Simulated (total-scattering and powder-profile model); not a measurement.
# Li₁₀CoNi₉O₂₀: how vibrations blur the distances

Li₁₀CoNi₉O₂₀ (space group P1, No. 1), a = 2.911 Å, b = 11.034 Å, c = 11.612 Å, α = 113.8°, β = 90.5° and γ = 97.5° (computed by DFT). G(r) was computed for X-rays from the same positions with three strengths of thermal motion, and cut at Q = 25 Å⁻¹.

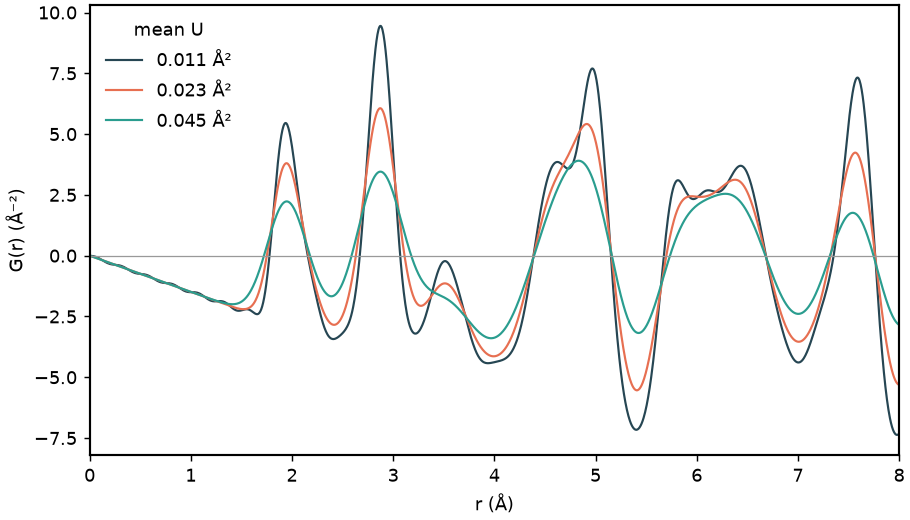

The highest peak shown, at 2.87 Å, sinks from 9.5 to 3.5 Å⁻² as the mean square displacement of the atoms (along one direction) goes from 0.011 to 0.045 Å². A pair's distance spreads by the displacements of both atoms, so its peak has the variance Uᵢ + Uⱼ; the number of pairs, and with it the area, stays. The model lets near neighbours move partly together, which keeps the first peaks sharper than the far ones. The run says nothing on whether this crystal structure is the stable one.
